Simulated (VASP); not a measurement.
# How the atoms sit in C

Graphite (C), hexagonal, space group P6₃/mmc (No. 194); a = 2.457 Å and c = 6.589 Å. The picture shows the structure after relaxing cell and atoms with r²SCAN with rVV10 dispersion in VASP.

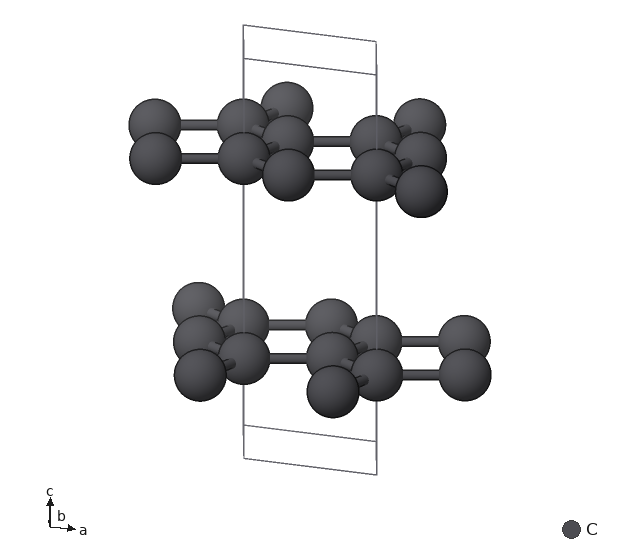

The frame is the conventional cell. Atoms beyond the cell are drawn where they complete the neighbours of those inside.

Around each C lie three C, in a flat triangle, 1.42 Å away. The bonds drawn link the atoms into layers; none run from one layer to the next.

With 4 formula units in a cell of 34.4 Å³ the density is 2.32 g/cm³. The relaxed cell's volume is 1.5 % smaller than the measured one.

Cost of the run (VASP, cell relaxation, r2SCAN+rVV10, C, 4 atoms, k-mesh 9×9×3, cutoff 560 eV): 2.4 min of wall time on 4 MPI ranks of Intel Xeon 6975P-C (Granite Rapids), shared host.
